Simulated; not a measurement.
# How the atoms sit in AlCu

AlCu in the cubic space group Pm3̄m, a = 2.955 Å. Cell and atoms were relaxed with PBEsol.

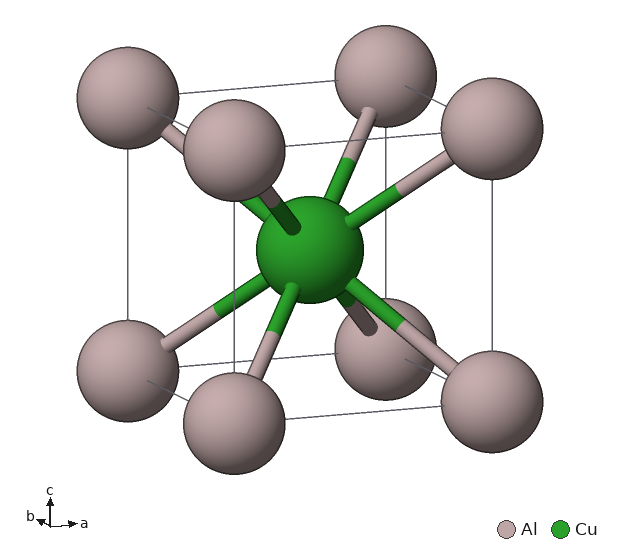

Thin lines mark the conventional cell.

Around each Al lie eight Cu, at the corners of a regular cube, 2.56 Å away. Around each Cu lie eight Al, at the corners of a regular cube, 2.56 Å away.

With 1 formula unit in a cell of 25.8 Å³ the density is 5.83 g/cm³. Whether AlCu takes this structure at room conditions isn't tested here.

The run (cell relaxation, PBEsol, AlCu, 2 atoms, k-mesh 12×12×12, cutoff 420 eV) took 2.2 s on 4 threads of Intel Xeon 6975P-C (Granite Rapids), shared host.
